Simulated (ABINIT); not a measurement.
**Hubbard response calculation, with input and output: CrInF₂ (part 1 of 3)**

The run: hubbard response calculation of CrInF₂ (P4/mmm, 4 atoms in the cell). Method and program: Kohn-Sham DFT of a periodic cell, LDA-Teter, DFT+U, JTH PAW LDA v2.0 sp, spin-polarised (ABINIT 10.8.3).

The structure was made by swapping elements on the sites of another compound; it need not be a known phase.

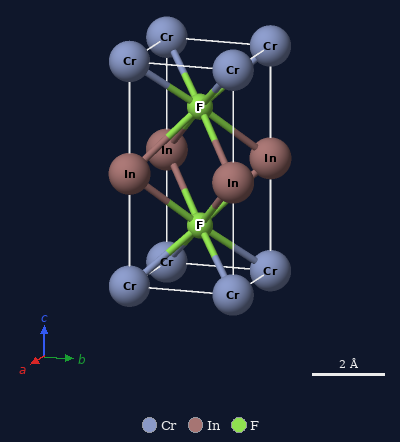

*The structure (ball-and-stick view of the cell of the calculation, seen slightly off an axis). An atom can appear more than once, as a periodic image.*

Near neighbours in the periodic cell (some may lie outside the picture): Cr has 8 F at 2.67 Å; In has 8 F at 2.78 Å; F has 4 Cr at 2.67 Å and 4 In at 2.78 Å.

### Input file
```
# Datasets
ndtset 2

# Pseudopotentials
pp_dirpath "./"
pseudos "Cr.LDA_PW-JTH.xml, In.LDA_PW-JTH_sp.xml, F.LDA_PW-JTH.xml"

# Structure
acell 3*1.0
rprim
     5.8487787762     0.0000000000     0.0000000000
     0.0000000000     5.8487787762     0.0000000000
     0.0000000000     0.0000000000    12.2777669675
ntypat 3
znucl 24 49 9
natom 4
typat 1 2 3 3
xred
            0.0            0.0            0.0
            0.0            0.0            1/2
            1/2            1/2   0.2358631600
            1/2            1/2   0.7641368400

# Plane-wave basis
ecut 23.0
pawecutdg 45.0

# k points
kptopt 2
ngkpt 4 4 2
nshiftk 1
shiftk 0.0 0.0 0.0

# Exchange and correlation
ixc 1

# Bands and occupations
nband 21
occopt 3
tsmear 0.05 eV

# Spin
nsppol 2
spinat
     0.0000000000     0.0000000000     3.0000000000
     0.0000000000     0.0000000000     0.0000000000
     0.0000000000     0.0000000000     0.0000000000
     0.0000000000     0.0000000000     0.0000000000
nsym 1

# DFT+U
usepawu 1
lpawu 2 -1 -1
upawu 0.0 0.0 0.0 eV
jpawu 0.0 0.0 0.0 eV
dmatpuopt 3

# SCF cycle
nstep 120
tolvrs 1.0e-9

# Output
prteig 0
prtebands 0
prtden 0
prtwf 0

# Linear response
irdwfk 1
macro_uj 1
pawujat 1
pawujv1 -0.1 eV
pawujv2 0.1 eV
```

### File gs.abi
```
# Pseudopotentials
pp_dirpath "./"
pseudos "Cr.LDA_PW-JTH.xml, In.LDA_PW-JTH_sp.xml, F.LDA_PW-JTH.xml"

# Structure
acell 3*1.0
rprim
     5.8487787762     0.0000000000     0.0000000000
     0.0000000000     5.8487787762     0.0000000000
     0.0000000000     0.0000000000    12.2777669675
ntypat 3
znucl 24 49 9
natom 4
typat 1 2 3 3
xred
            0.0            0.0            0.0
            0.0            0.0            1/2
            1/2            1/2   0.2358631600
            1/2            1/2   0.7641368400

# Plane-wave basis
ecut 23.0
pawecutdg 45.0

# k points
kptopt 2
ngkpt 4 4 2
nshiftk 1
shiftk 0.0 0.0 0.0

# Exchange and correlation
ixc 1

# Bands and occupations
nband 21
occopt 3
tsmear 0.05 eV

# Spin
nsppol 2
spinat
     0.0000000000     0.0000000000     3.0000000000
     0.0000000000     0.0000000000     0.0000000000
     0.0000000000     0.0000000000     0.0000000000
     0.0000000000     0.0000000000     0.0000000000
nsym 1

# DFT+U
usepawu 1
lpawu 2 -1 -1
upawu 0.0 0.0 0.0 eV
jpawu 0.0 0.0 0.0 eV
dmatpuopt 3

# SCF cycle
nstep 120
tolvrs 1.0e-9

# Output
prteig 0
prtebands 0
prtden 0
```

Machine: 1 thread of AMD EPYC (Zen 5), 32 GiB of memory available, shared host.

Launched with:
```bash
abinit gs.abi > log 2>&1
ln -s gso_WFK runi_DS1_WFK
ln -s gso_WFK runi_DS2_WFK
abinit run.abi > log 2>&1
lruj runo_DS1_LRUJ.nc runo_DS2_LRUJ.nc > lruj.log 2>&1
```

### Output
```
.Version 10.8.3 of ABINIT
 DATASET    1 : space group P1 (#  1); Bravais aP (primitive triclinic)
================================================================================
 Values of the parameters that define the memory need for DATASET  1.
     intxc =       0    ionmov =       0      iscf =      17    lmnmax =      18
     lnmax =       6     mgfft =      54  mpssoang =       3    mqgrid =    3708
     natom =       4  nloc_mem =       2    nspden =       2   nspinor =       1
    nsppol =       2      nsym =       1    n1xccc =       1    ntypat =       3
    occopt =       3   xclevel =       1
       mpw =        2230          nfft =       39366          nkpt =          20
 PAW method is used; the additional fine FFT grid is defined by:
   mgfftf=        80    nfftf =    103680
================================================================================
================================================================================

 DATASET    2 : space group P1 (#  1); Bravais aP (primitive triclinic)
================================================================================
 Values of the parameters that define the memory need for DATASET  2.
     intxc =       0    ionmov =       0      iscf =      17    lmnmax =      18
     lnmax =       6     mgfft =      54  mpssoang =       3    mqgrid =    3708
     natom =       4  nloc_mem =       2    nspden =       2   nspinor =       1
    nsppol =       2      nsym =       1    n1xccc =       1    ntypat =       3
    occopt =       3   xclevel =       1
       mpw =        2230          nfft =       39366          nkpt =          20
 PAW method is used; the additional fine FFT grid is defined by:
   mgfftf=        80    nfftf =    103680
================================================================================
================================================================================

--------------------------------------------------------------------------------
------------- Echo of variables that govern the present computation ------------
--------------------------------------------------------------------------------
 -outvars: echo values of preprocessed input variables --------
            acell      1.0000000000E+00  1.0000000000E+00  1.0000000000E+00 Bohr
              amu      5.19961000E+01  1.14820000E+02  1.89984032E+01
         atvshift1      -0.00367   -0.00367   -0.00367   -0.00367   -0.00367
                        -0.00367   -0.00367   -0.00367   -0.00367   -0.00367
                         0.00000    0.00000    0.00000    0.00000    0.00000
                         0.00000    0.00000    0.00000    0.00000    0.00000
                         0.00000    0.00000    0.00000    0.00000    0.00000
                         0.00000    0.00000    0.00000    0.00000    0.00000
                         0.00000    0.00000    0.00000    0.00000    0.00000
                         0.00000    0.00000    0.00000    0.00000    0.00000
         atvshift2       0.00367    0.00367    0.00367    0.00367    0.00367
                         0.00367    0.00367    0.00367    0.00367    0.00367
                         0.00000    0.00000    0.00000    0.00000    0.00000
                         0.00000    0.00000    0.00000    0.00000    0.00000
                         0.00000    0.00000    0.00000    0.00000    0.00000
                         0.00000    0.00000    0.00000    0.00000    0.00000
                         0.00000    0.00000    0.00000    0.00000    0.00000
                         0.00000    0.00000    0.00000    0.00000    0.00000
           diemix      4.50000000E-01
        dmatpuopt           3
             ecut      2.30000000E+01 Hartree
           irdwfk           1
           jdtset        1    2
           kptopt           2
         kptrlatt        4    0    0      0    4    0      0    0    2
          kptrlen      2.33951151E+01
            lpawu           2      -1      -1
         macro_uj        1
            natom           4
            nband          21
        natvshift        5
           ndtset           2
            ngfft          27      27      54
          ngfftdg          36      36      80
             nkpt          20
           nspden           2
           nsppol           2
            nstep         120
             nsym           1
           ntypat           3
           occopt           3
        pawecutdg      4.50000000E+01 Hartree
           pawujv1    -3.6749322176E-03 Hartree
           pawujv2     3.6749322176E-03 Hartree
           prtden           0
        prtebands           0
           prteig           0
            prtwf           0
            rprim      5.8487787762E+00  0.0000000000E+00  0.0000000000E+00
                       0.0000000000E+00  5.8487787762E+00  0.0000000000E+00
                       0.0000000000E+00  0.0000000000E+00  1.2277766967E+01
          spgroup           1
           spinat      0.0000000000E+00  0.0000000000E+00  3.0000000000E+00
                       0.0000000000E+00  0.0000000000E+00  0.0000000000E+00
                       0.0000000000E+00  0.0000000000E+00  0.0000000000E+00
                       0.0000000000E+00  0.0000000000E+00  0.0000000000E+00
           tolvrs      1.00000000E-09
           tsmear      1.83746611E-03 Hartree
            typat      1  2  3  3
          usepawu           1
           useylm           1
           xangst      0.0000000000E+00  0.0000000000E+00  0.0000000000E+00
                       0.0000000000E+00  0.0000000000E+00  3.2485572378E+00
                       1.5475202189E+00  1.5475202189E+00  1.5324299511E+00
                       1.5475202189E+00  1.5475202189E+00  4.9646845245E+00
            xcart      0.0000000000E+00  0.0000000000E+00  0.0000000000E+00
                       0.0000000000E+00  0.0000000000E+00  6.1388834837E+00
                       2.9243893881E+00  2.9243893881E+00  2.8958729147E+00
                       2.9243893881E+00  2.9243893881E+00  9.3818940528E+00
             xred      0.0000000000E+00  0.0000000000E+00  0.0000000000E+00
                       0.0000000000E+00  0.0000000000E+00  5.0000000000E-01
                       5.0000000000E-01  5.0000000000E-01  2.3586316000E-01
                       5.0000000000E-01  5.0000000000E-01  7.6413684000E-01
            znucl       24.00000   49.00000    9.00000

================================================================================

 chkinp: Checking input parameters for consistency, jdtset=   1.

 chkinp: Checking input parameters for consistency, jdtset=   2.

================================================================================
== DATASET  1 ==================================================================

--- !DatasetInfo
iteration_state: {dtset: 1, }
dimensions: {natom: 4, nkpt: 20, mband: 21, nsppol: 2, nspinor: 1, nspden: 2, mpw: 2230, }
cutoff_energies: {ecut:  23.0, pawecutdg:  45.0, }
electrons: {nelect:   3.10000000E+01, charge:   0.00000000E+00, occopt:   3.00000000E+00, tsmear:   1.83746611E-03, }
meta: {optdriver: 0, ionmov: 0, optcell: 0, iscf: 17, paral_kgb: 0, }
...

 Exchange-correlation functional for the present dataset will be:
  LDA: new Teter (4/93) with spin-polarized option - ixc=1
  S. Goedecker, M. Teter, J. Huetter, PRB 54, 1703 (1996)

 Real(R)+Recip(G) space primitive vectors, cartesian coordinates (Bohr,Bohr^-1):
 R(1)=  5.8487788  0.0000000  0.0000000  G(1)=  0.1709759  0.0000000  0.0000000
 R(2)=  0.0000000  5.8487788  0.0000000  G(2)=  0.0000000  0.1709759  0.0000000
 R(3)=  0.0000000  0.0000000 12.2777670  G(3)=  0.0000000  0.0000000  0.0814480
 Unit cell volume ucvol=  4.2000047E+02 bohr^3
 Angles (23,13,12)=  9.00000000E+01  9.00000000E+01  9.00000000E+01 degrees

 Coarse grid specifications (used for wave-functions):

 getcut: wavevector=  0.0000  0.0000  0.0000  ngfft=  27  27  54
         ecut(hartree)=     23.000   => boxcut(ratio)=   2.03725

 Fine grid specifications (used for densities):

 getcut: wavevector=  0.0000  0.0000  0.0000  ngfft=  36  36  80
         ecut(hartree)=     45.000   => boxcut(ratio)=   2.03829

--- Pseudopotential description ------------------------------------------------
- pspini: atom type   1  psp file is ./Cr.LDA_PW-JTH.xml
 Pseudopotential format is: paw10
 basis_size (lnmax)=  6 (lmn_size= 18), orbitals=   0   0   1   1   2   2
 Spheres core radius: rc_sph= 2.10817612
 Shapefunction is SIN type: shapef(r)=[sin(pi*r/rshp)/(pi*r/rshp)]**2
 Radius for shape functions =  1.80035846
 Compensation charge density is not taken into account in XC energy/potential

- pspini: atom type   2  psp file is ./In.LDA_PW-JTH_sp.xml
 Pseudopotential format is: paw10
 basis_size (lnmax)=  5 (lmn_size= 13), orbitals=   0   0   1   1   2
 Spheres core radius: rc_sph= 2.90115454
 Shapefunction is SIN type: shapef(r)=[sin(pi*r/rshp)/(pi*r/rshp)]**2
 Radius for shape functions =  2.20905649
 Compensation charge density is not taken into account in XC energy/potential

- pspini: atom type   3  psp file is ./F.LDA_PW-JTH.xml
 Pseudopotential format is: paw10
 basis_size (lnmax)=  4 (lmn_size=  8), orbitals=   0   0   1   1
 Spheres core radius: rc_sph= 1.40288605
 Shapefunction is SIN type: shapef(r)=[sin(pi*r/rshp)/(pi*r/rshp)]**2
 Radius for shape functions =  1.20455331
 Compensation charge density is not taken into account in XC energy/potential

   2.01334195E+03                                ecore*ucvol(ha*bohr**3)
--------------------------------------------------------------------------------

-inwffil : will read wavefunctions from disk file runi_DS1_WFK

 ******************************************
 DFT+U Method used: FLL
 ******************************************

================================================================================

--- !BeginCycle
iteration_state: {dtset: 1, }
solver: {iscf: 17, nstep: 120, nline: 4, wfoptalg: 10, }
tolerances: {tolvrs: 1.00E-09, }
...
```

The ABINIT run behind this (4 atoms in its input) took 1.7 min of wall time on one thread of AMD EPYC 9R45 (Zen 5). The machine was shared with other jobs.
